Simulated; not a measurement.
# KNaICl: a line through an energy map

How does the energy of KNaICl (P4/mmm, No. 123; 4 atoms in the cell) vary with amplitude of mode 1 (98i cm⁻¹), at amplitude of mode 5 (37 cm⁻¹) = 0.000 Å?

Program: an electronic-structure code. Level of theory: DFT PBEsol, scalar-relativistic, plane waves, PAW. These are calculated values, not measurements.

4 further runs of the same task are left out: 4 set aside as unsound or not needed.

## (1) The starting structure

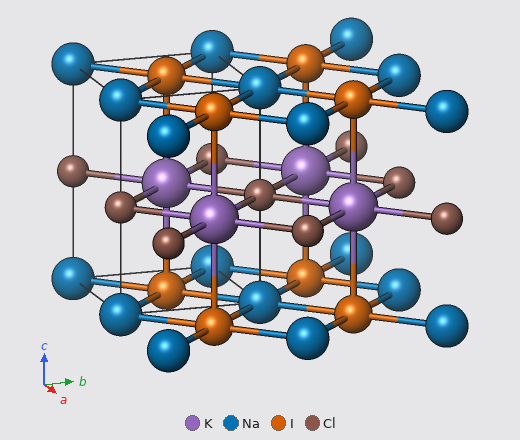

Start, viewed slightly off an axis; potassium purple, sodium blue, iodine orange, chlorine brown. 2×2×1 cells are drawn. Atoms on the faces are drawn again on the opposite ones.

As a file:

```
CELL_PARAMETERS angstrom
4.42610 0.00000 0.00000
0.00000 4.42610 0.00000
0.00000 0.00000 6.68483
ATOMIC_POSITIONS crystal
K 0.50000 0.50000 0.50000
Na 0.00000 0.00000 0.00000
I 0.50000 0.50000 0.00000
Cl 0.00000 0.00000 0.50000
```

It goes back to an entry of the Materials Project, which need not be the stable form.

This cell was relaxed beforehand with the same method: volume 32.74 Å³/atom, gap on the mesh 4.03 eV.

## (2) The scan

The energy is mapped over two normal modes frozen in (zone-centre modes of the cell shown).

- amplitude of mode 1 (98i cm⁻¹), largest displacement: 11 values from −0.70 to 0.70 Å
- amplitude of mode 5 (37 cm⁻¹), largest displacement: 11 values from −0.513 to 0.513 Å

Nothing else is relaxed (the cell and all other modes fixed). Energies count from the relaxed high-symmetry cell. Points are written as (first, second).

The modes come from a phonon run on the reference cell, made beforehand.

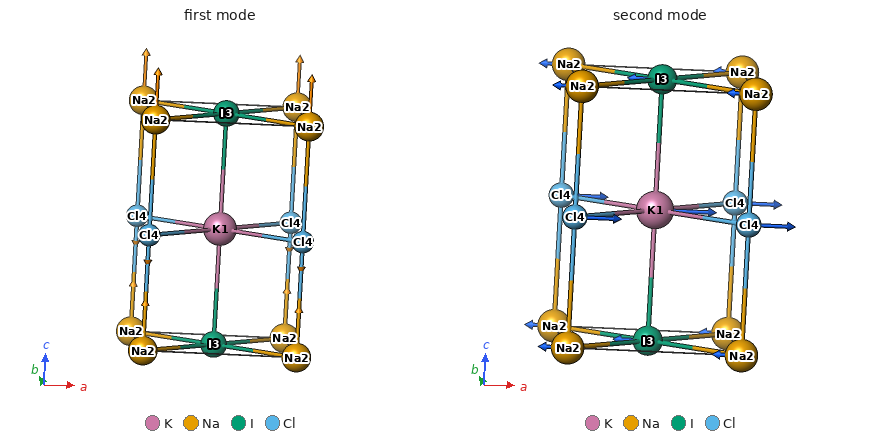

The reference structure; its two panels give the patterns of the first and the second mode as arrows.

The patterns, per unit of each coordinate (Å):

```csv
atom,x1,y1,z1,x2,y2,z2
K1,0.000,0.000,0.003,1.000,0.000,0.000
Na2,0.000,0.000,1.000,-0.314,0.000,0.000
I3,0.000,0.000,-0.025,-0.476,0.000,0.000
Cl4,0.000,0.000,-0.562,0.805,0.000,0.000
```

## (3) Point (−0.70 Å, 0.000 Å)

Input file input.yaml:

```yaml
crystal:
  lattice:
    - [4.4261020103, 0.0, 0.0]
    - [0.0, 4.4261020103, 0.0]
    - [0.0, 0.0, 6.6848318089]
  atoms:
    - { symbol: K, position: [0.5, 0.5, 0.4996922723] }
    - { symbol: Na, position: [0.0, 0.0, -0.1047146765] }
    - { symbol: I, position: [0.5, 0.5, 0.0026247333] }
    - { symbol: Cl, position: [0.0, 0.0, 0.5588521154] }
basis:
  ecutwfc: 520.0
kpoints:
  mp_grid: { grid: [4, 4, 2] }
hamiltonian:
  xc: pbesol
scf:
  occupations: { method: gaussian, width: 0.05 }
output:
  forces: true
  stress: true
  eigenvalues: true
```

Run with:

```
$ dft run input.yaml --threads 1 --pin off --max-ram 2048MiB --backend cpu --events-out ev --progress --plain --runs-dir out
```

Output (excerpt; [...] marks lines left out):

```text
Warning: RAYON_NUM_THREADS=1 ignored (pool sized by the plan → 1); use --threads N
[...]
Pseudopotentials: kind: paw
Pseudopotential: K, paw, valence charge 9, recommended cutoff 420 eV (normal), K.paw
Pseudopotential: Na, paw, valence charge 9, recommended cutoff 420 eV (normal), Na.paw
Pseudopotential: I, paw, valence charge 17, recommended cutoff 420 eV (normal), I.paw
Pseudopotential: Cl, paw, valence charge 7, recommended cutoff 420 eV (normal), Cl.paw
Functional definition: PBEsol
[...]
Crystal: 4 atoms, lattice volume = 130.958 Å³
Basis set: ecut = 520 eV, 3485 PW (Γ), exchange–correlation on 72×72×100 points (8 copies of the dense FFT grid, shifted against one another)
Bands: 26, of which v1, the nominal top of the filled ones, is band 21 counted from 1 (20 counted from 0)
Symmetry: 8 space group operations
Space group: P4mm (ITA 99), of the structure as read, at distance tolerance 5.1e-5 Å
k-points: 12 of 32
[...]
SCF iter   1: F=—  HF=-11490.990134 eV  |F-HF|=—  |Δ(HF+E_count)|=         —  Δρ=2.63e-3  dr2=8.51e-3  ethr=1.77e-3  ⟨swp⟩=9.4  Hψ=1694  notcnv=0
[...]
SCF iter   6: F=-11490.985756 eV  HF=-11490.985756 eV  |F-HF|=2.60e-8  |Δ(HF+E_count)|=   1.31e-6  Δρ=5.07e-6  dr2=4.30e-8  ethr=2.38e-10  ⟨swp⟩=8.0  Hψ=1497  notcnv=0
[...]
SCF converged after 6 iterations
Free energy (F): -11490.985756 eV
[...]
E sigma→0 (E₀):  -11490.985756 eV
Fermi energy:    4.188977 eV
[...]
--- Forces (eV/Å), atoms counted from 1 ---
  atom   1  K     -0.00000000     0.00000000    -0.02889753
  atom   2  Na     0.00000000     0.00000000     1.99483404
  atom   3  I     -0.00000000     0.00000000    -0.00243304
  atom   4  Cl    -0.00000000     0.00000000    -1.96339415
[...]
--- Stress (GPa, compression-positive) ---
       -0.101633       0.000000       0.000000
        0.000000      -0.101633       0.000000
        0.000000       0.000000       6.747804
  P = ⅓ Tr σ = 2.1815 GPa (21.815 kbar)
--- Band table (eV; the first three rows and the last of 12) ---
  k-point 0: bands = ["-47.4356", "-40.6289", "-40.6256", "-40.6209", "-40.6192", "-40.6192", "-25.8312", "-19.5862", "-19.5212", "-19.5212", "-10.8931", "-9.4647", "-9.3871", "-9.3871", "-8.5354", "0.3735", "0.9806", "0.9806", "1.7531", "2.1373", "2.1373", "6.1409", "7.8034", "8.1413", "9.8329"]
[...]
```

Run time: 7.5 s. Hardware: 1 thread of Intel Xeon Platinum 8259CL at 2.50GHz (Skylake/Cascade Lake), shared host; peak memory 0.43 GiB.

Energy on the map's scale: 257 meV.

## (4) Grid point (−0.56 Å, 0.000 Å)

Input file input.yaml:

```yaml
crystal:
  lattice:
    - [4.4261020103, 0.0, 0.0]
    - [0.0, 4.4261020103, 0.0]
    - [0.0, 0.0, 6.6848318089]
  atoms:
    - { symbol: K, position: [0.5, 0.5, 0.4997538178] }
    - { symbol: Na, position: [0.0, 0.0, -0.0837717412] }
    - { symbol: I, position: [0.5, 0.5, 0.0020997867] }
    - { symbol: Cl, position: [0.0, 0.0, 0.5470816923] }
basis:
  ecutwfc: 520.0
kpoints:
  mp_grid: { grid: [4, 4, 2] }
hamiltonian:
  xc: pbesol
scf:
  occupations: { method: gaussian, width: 0.05 }
output:
  forces: true
  stress: true
  eigenvalues: true
```

Run with:

```
$ dft run input.yaml --threads 1 --pin off --max-ram 2048MiB --backend cpu --events-out ev --progress --plain --runs-dir out
```

Output (excerpt; [...] marks lines left out):

```text
Warning: RAYON_NUM_THREADS=1 ignored (pool sized by the plan → 1); use --threads N
[...]
Pseudopotentials: kind: paw
Pseudopotential: K, paw, valence charge 9, recommended cutoff 420 eV (normal), K.paw
Pseudopotential: Na, paw, valence charge 9, recommended cutoff 420 eV (normal), Na.paw
Pseudopotential: I, paw, valence charge 17, recommended cutoff 420 eV (normal), I.paw
Pseudopotential: Cl, paw, valence charge 7, recommended cutoff 420 eV (normal), Cl.paw
Functional definition: PBEsol
[...]
Crystal: 4 atoms, lattice volume = 130.958 Å³
Basis set: ecut = 520 eV, 3485 PW (Γ), exchange–correlation on 72×72×100 points (8 copies of the dense FFT grid, shifted against one another)
Bands: 26, of which v1, the nominal top of the filled ones, is band 21 counted from 1 (20 counted from 0)
Symmetry: 8 space group operations
Space group: P4mm (ITA 99), of the structure as read, at distance tolerance 5.1e-5 Å
k-points: 12 of 32
[...]
SCF iter   1: F=—  HF=-11491.247678 eV  |F-HF|=—  |Δ(HF+E_count)|=         —  Δρ=2.69e-3  dr2=9.91e-3  ethr=1.77e-3  ⟨swp⟩=9.2  Hψ=1656  notcnv=0
[...]
SCF iter   6: F=-11491.242489 eV  HF=-11491.242489 eV  |F-HF|=3.43e-8  |Δ(HF+E_count)|=   1.07e-6  Δρ=4.75e-6  dr2=2.67e-8  ethr=2.38e-10  ⟨swp⟩=8.1  Hψ=1510  notcnv=0
[...]
SCF converged after 6 iterations
Free energy (F): -11491.242489 eV
[...]
E sigma→0 (E₀):  -11491.242489 eV
Fermi energy:    4.114814 eV
[...]
--- Forces (eV/Å), atoms counted from 1 ---
  atom   1  K     -0.00000000     0.00000000    -0.01609798
  atom   2  Na     0.00000000     0.00000000     0.56916657
  atom   3  I      0.00000000     0.00000000     0.01955224
  atom   4  Cl    -0.00000000    -0.00000000    -0.57248198
[...]
--- Stress (GPa, compression-positive) ---
       -0.055650       0.000000       0.000000
        0.000000      -0.055650       0.000000
        0.000000       0.000000       3.026887
  P = ⅓ Tr σ = 0.9719 GPa (9.719 kbar)
--- Band table (eV; the first three rows and the last of 12) ---
[... band rows left out ...]
[...]
```

Wall time 6.9 s (1 thread of Intel Xeon Platinum 8259CL at 2.50GHz (Skylake/Cascade Lake), shared host); peak memory 0.43 GiB.

Energy on the map's scale: 0.42 meV.

## (5) Point (−0.42 Å, 0.000 Å)

Input file input.yaml:

```yaml
crystal:
  lattice:
    - [4.4261020103, 0.0, 0.0]
    - [0.0, 4.4261020103, 0.0]
    - [0.0, 0.0, 6.6848318089]
  atoms:
    - { symbol: K, position: [0.5, 0.5, 0.4998153634] }
    - { symbol: Na, position: [0.0, 0.0, -0.0628288059] }
    - { symbol: I, position: [0.5, 0.5, 0.00157484] }
    - { symbol: Cl, position: [0.0, 0.0, 0.5353112692] }
basis:
  ecutwfc: 520.0
kpoints:
  mp_grid: { grid: [4, 4, 2] }
hamiltonian:
  xc: pbesol
scf:
  occupations: { method: gaussian, width: 0.05 }
output:
  forces: true
  stress: true
  eigenvalues: true
```

Run with:

```
$ dft run input.yaml --threads 1 --pin off --max-ram 2048MiB --backend cpu --events-out ev --progress --plain --runs-dir out
```

Output (excerpt; [...] marks lines left out):

```text
Warning: RAYON_NUM_THREADS=1 ignored (pool sized by the plan → 1); use --threads N
[...]
Pseudopotentials: kind: paw
Pseudopotential: K, paw, valence charge 9, recommended cutoff 420 eV (normal), K.paw
Pseudopotential: Na, paw, valence charge 9, recommended cutoff 420 eV (normal), Na.paw
Pseudopotential: I, paw, valence charge 17, recommended cutoff 420 eV (normal), I.paw
Pseudopotential: Cl, paw, valence charge 7, recommended cutoff 420 eV (normal), Cl.paw
Functional definition: PBEsol
[...]
Crystal: 4 atoms, lattice volume = 130.958 Å³
Basis set: ecut = 520 eV, 3485 PW (Γ), exchange–correlation on 72×72×100 points (8 copies of the dense FFT grid, shifted against one another)
Bands: 26, of which v1, the nominal top of the filled ones, is band 21 counted from 1 (20 counted from 0)
Symmetry: 8 space group operations
Space group: P4mm (ITA 99), of the structure as read, at distance tolerance 5.1e-5 Å
k-points: 12 of 32
[...]
SCF iter   1: F=—  HF=-11491.302043 eV  |F-HF|=—  |Δ(HF+E_count)|=         —  Δρ=2.66e-3  dr2=9.64e-3  ethr=1.77e-3  ⟨swp⟩=9.2  Hψ=1665  notcnv=0
[...]
SCF iter   7: F=-11491.296974 eV  HF=-11491.296974 eV  |F-HF|=3.90e-9  |Δ(HF+E_count)|=   2.76e-7  Δρ=2.93e-6  dr2=1.51e-8  ethr=2.38e-10  ⟨swp⟩=7.3  Hψ=1382  notcnv=0
[...]
SCF converged after 7 iterations
Free energy (F): -11491.296974 eV
[...]
E sigma→0 (E₀):  -11491.296974 eV
Fermi energy:    4.042194 eV
[...]
--- Forces (eV/Å), atoms counted from 1 ---
  atom   1  K     -0.00000000    -0.00000000    -0.00776246
  atom   2  Na     0.00000000    -0.00000000     0.01591424
  atom   3  I      0.00000000     0.00000000     0.02808245
  atom   4  Cl    -0.00000000     0.00000000    -0.03627911
[...]
--- Stress (GPa, compression-positive) ---
       -0.019245       0.000000       0.000000
        0.000000      -0.019245       0.000000
        0.000000       0.000000       1.260525
  P = ⅓ Tr σ = 0.4073 GPa (4.073 kbar)
--- Band table (eV; the first three rows and the last of 12) ---
[... band rows left out ...]
[...]
```

It took 7.2 s on 1 thread of Intel Xeon Platinum 8259CL at 2.50GHz (Skylake/Cascade Lake), shared host; peak memory 0.43 GiB.

On the map this point reads −54 meV.

## (6) The run at (−0.28 Å, 0.000 Å)

Input file input.yaml:

```yaml
crystal:
  lattice:
    - [4.4261020103, 0.0, 0.0]
    - [0.0, 4.4261020103, 0.0]
    - [0.0, 0.0, 6.6848318089]
  atoms:
    - { symbol: K, position: [0.5, 0.5, 0.4998769089] }
    - { symbol: Na, position: [0.0, 0.0, -0.0418858706] }
    - { symbol: I, position: [0.5, 0.5, 0.0010498933] }
    - { symbol: Cl, position: [0.0, 0.0, 0.5235408461] }
basis:
  ecutwfc: 520.0
kpoints:
  mp_grid: { grid: [4, 4, 2] }
hamiltonian:
  xc: pbesol
scf:
  occupations: { method: gaussian, width: 0.05 }
output:
  forces: true
  stress: true
  eigenvalues: true
```

Run with:

```
$ dft run input.yaml --threads 1 --pin off --max-ram 2048MiB --backend cpu --events-out ev --progress --plain --runs-dir out
```

Output (excerpt; [...] marks lines left out):

```text
Warning: RAYON_NUM_THREADS=1 ignored (pool sized by the plan → 1); use --threads N
[...]
Pseudopotentials: kind: paw
Pseudopotential: K, paw, valence charge 9, recommended cutoff 420 eV (normal), K.paw
Pseudopotential: Na, paw, valence charge 9, recommended cutoff 420 eV (normal), Na.paw
Pseudopotential: I, paw, valence charge 17, recommended cutoff 420 eV (normal), I.paw
Pseudopotential: Cl, paw, valence charge 7, recommended cutoff 420 eV (normal), Cl.paw
Functional definition: PBEsol
[...]
Crystal: 4 atoms, lattice volume = 130.958 Å³
Basis set: ecut = 520 eV, 3485 PW (Γ), exchange–correlation on 72×72×100 points (8 copies of the dense FFT grid, shifted against one another)
Bands: 26, of which v1, the nominal top of the filled ones, is band 21 counted from 1 (20 counted from 0)
Symmetry: 8 space group operations
Space group: P4mm (ITA 99), of the structure as read, at distance tolerance 5.1e-5 Å
k-points: 12 of 32
[...]
SCF iter   1: F=—  HF=-11491.285877 eV  |F-HF|=—  |Δ(HF+E_count)|=         —  Δρ=2.62e-3  dr2=9.25e-3  ethr=1.77e-3  ⟨swp⟩=8.9  Hψ=1624  notcnv=0
[...]
SCF iter   7: F=-11491.280857 eV  HF=-11491.280857 eV  |F-HF|=3.47e-9  |Δ(HF+E_count)|=   9.58e-8  Δρ=1.96e-6  dr2=6.06e-9  ethr=2.38e-10  ⟨swp⟩=7.1  Hψ=1356  notcnv=0
[...]
SCF converged after 7 iterations
Free energy (F): -11491.280857 eV
[...]
E sigma→0 (E₀):  -11491.280857 eV
Fermi energy:    3.981285 eV
[...]
--- Forces (eV/Å), atoms counted from 1 ---
  atom   1  K     -0.00000000     0.00000000    -0.00300758
  atom   2  Na    -0.00000000     0.00000000    -0.13471662
  atom   3  I      0.00000000     0.00000000     0.02551823
  atom   4  Cl     0.00000000    -0.00000000     0.11210480
[...]
--- Stress (GPa, compression-positive) ---
        0.008574       0.000000       0.000000
        0.000000       0.008574       0.000000
        0.000000       0.000000       0.464706
  P = ⅓ Tr σ = 0.1606 GPa (1.606 kbar)
--- Band table (eV; the first three rows and the last of 12) ---
[... band rows left out ...]
[...]
```

It took 7.4 s on 1 thread of Intel Xeon Platinum 8259CL at 2.50GHz (Skylake/Cascade Lake), shared host; peak memory 0.43 GiB.

On the map this point reads −38 meV.

## (7) The run at (−0.14 Å, 0.000 Å)

Input file input.yaml:

```yaml
crystal:
  lattice:
    - [4.4261020103, 0.0, 0.0]
    - [0.0, 4.4261020103, 0.0]
    - [0.0, 0.0, 6.6848318089]
  atoms:
    - { symbol: K, position: [0.5, 0.5, 0.4999384545] }
    - { symbol: Na, position: [0.0, 0.0, -0.0209429353] }
    - { symbol: I, position: [0.5, 0.5, 0.0005249467] }
    - { symbol: Cl, position: [0.0, 0.0, 0.5117704231] }
basis:
  ecutwfc: 520.0
kpoints:
  mp_grid: { grid: [4, 4, 2] }
hamiltonian:
  xc: pbesol
scf:
  occupations: { method: gaussian, width: 0.05 }
output:
  forces: true
  stress: true
  eigenvalues: true
```

Run with:

```
$ dft run input.yaml --threads 1 --pin off --max-ram 2048MiB --backend cpu --events-out ev --progress --plain --runs-dir out
```

Output (excerpt; [...] marks lines left out):

```text
Warning: RAYON_NUM_THREADS=1 ignored (pool sized by the plan → 1); use --threads N
[...]
Pseudopotentials: kind: paw
Pseudopotential: K, paw, valence charge 9, recommended cutoff 420 eV (normal), K.paw
Pseudopotential: Na, paw, valence charge 9, recommended cutoff 420 eV (normal), Na.paw
Pseudopotential: I, paw, valence charge 17, recommended cutoff 420 eV (normal), I.paw
Pseudopotential: Cl, paw, valence charge 7, recommended cutoff 420 eV (normal), Cl.paw
Functional definition: PBEsol
[...]
Crystal: 4 atoms, lattice volume = 130.958 Å³
Basis set: ecut = 520 eV, 3485 PW (Γ), exchange–correlation on 72×72×100 points (8 copies of the dense FFT grid, shifted against one another)
Bands: 26, of which v1, the nominal top of the filled ones, is band 21 counted from 1 (20 counted from 0)
Symmetry: 8 space group operations
Space group: P4mm (ITA 99), of the structure as read, at distance tolerance 5.1e-5 Å
k-points: 12 of 32
[...]
SCF iter   1: F=—  HF=-11491.259619 eV  |F-HF|=—  |Δ(HF+E_count)|=         —  Δρ=2.68e-3  dr2=1.01e-2  ethr=1.77e-3  ⟨swp⟩=9.2  Hψ=1611  notcnv=0
[...]
SCF iter   6: F=-11491.254209 eV  HF=-11491.254209 eV  |F-HF|=6.85e-8  |Δ(HF+E_count)|=   2.27e-6  Δρ=4.31e-6  dr2=3.60e-8  ethr=2.38e-10  ⟨swp⟩=5.9  Hψ=1590  notcnv=0
[...]
SCF converged after 6 iterations
Free energy (F): -11491.254209 eV
[...]
E sigma→0 (E₀):  -11491.254209 eV
Fermi energy:    3.941044 eV
[...]
--- Forces (eV/Å), atoms counted from 1 ---
  atom   1  K     -0.00000000     0.00000000    -0.00075666
  atom   2  Na    -0.00000000    -0.00000000    -0.10294331
  atom   3  I      0.00000000     0.00000000     0.01501061
  atom   4  Cl     0.00000000     0.00000000     0.08873381
[...]
--- Stress (GPa, compression-positive) ---
        0.026546       0.000000       0.000000
        0.000000       0.026546       0.000000
        0.000000       0.000000       0.139768
  P = ⅓ Tr σ = 0.0643 GPa (0.643 kbar)
--- Band table (eV; the first three rows and the last of 12) ---
[... band rows left out ...]
[...]
```

Run time: 8.5 s. Hardware: 1 thread of Intel Xeon Platinum 8259CL at 2.50GHz (Skylake/Cascade Lake), shared host; peak memory 0.42 GiB.

On the map this point reads −11 meV.

## (8) Results

| amplitude of mode 1 (98i cm⁻¹), largest displacement (Å) | step | energy (meV) | slope (meV per Å) | pressure (GPa) | band gap on the k-mesh (eV) | largest force on an atom (eV/Å) |
| --- | --- | --- | --- | --- | --- | --- |
| −0.70 | 3 | 257 | −3098 | 2.18 | 3.904 | 2.00 |
| −0.56 | 4 | 0.42 | −890 | 0.97 | 3.960 | 0.57 |
| −0.42 | 5 | −54 | −36 | 0.41 | 3.993 | 0.04 |
| −0.28 | 6 | −38 | 198 | 0.16 | 4.011 | 0.14 |
| −0.14 | 7 | −11 | 153 | 0.06 | 4.019 | 0.10 |
| 0.00 | – | 0 | 0 | 0.04 | 4.022 | 0.00 |
| 0.14 | – | −11 | −153 | 0.06 | 4.019 | 0.10 |
| 0.28 | – | −38 | −198 | 0.16 | 4.011 | 0.14 |
| 0.42 | – | −54 | 36 | 0.41 | 3.993 | 0.04 |
| 0.56 | – | 0.42 | 890 | 0.97 | 3.960 | 0.57 |
| 0.70 | – | 257 | 3098 | 2.18 | 3.904 | 2.00 |

Energies count from the relaxed high-symmetry cell. Rows without a step come from runs not printed here or follow by symmetry. Slopes come from the forces (and the stress, where the cell changes), not from differences of energies.

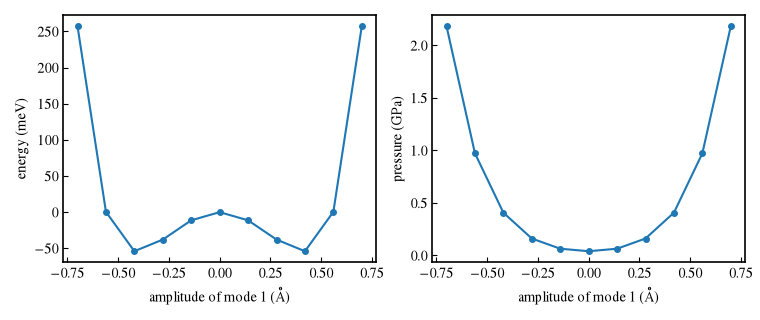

Energy and pressure along the line.

What this shows: Along the line the energy is lowest at −0.42 Å, −54 meV from the zero. The line crosses 2 dips, all of one depth. The highest point computed, at −0.70 Å, lies 311 meV above the lowest. This is one cut through a surface in two coordinates; it holds the lowest point sampled, which need not be a minimum. The cutoff or the k-mesh is coarse on purpose, so the map is rough. With the other coordinates free, the energies away from the reference would be the same or lower. The reference is no minimum along the unstable mode, and wells on the map were not tested along the other modes. Spin-orbit coupling is left out, which matters for the bands of I. The settings are coarse, so take the values as rough.

These are semilocal Kohn-Sham gaps, which aren't the measured quantity. Such gaps usually fall short of the measured ones; spin-orbit coupling, left out here, narrows gaps with I, so the two errors partly cancel.
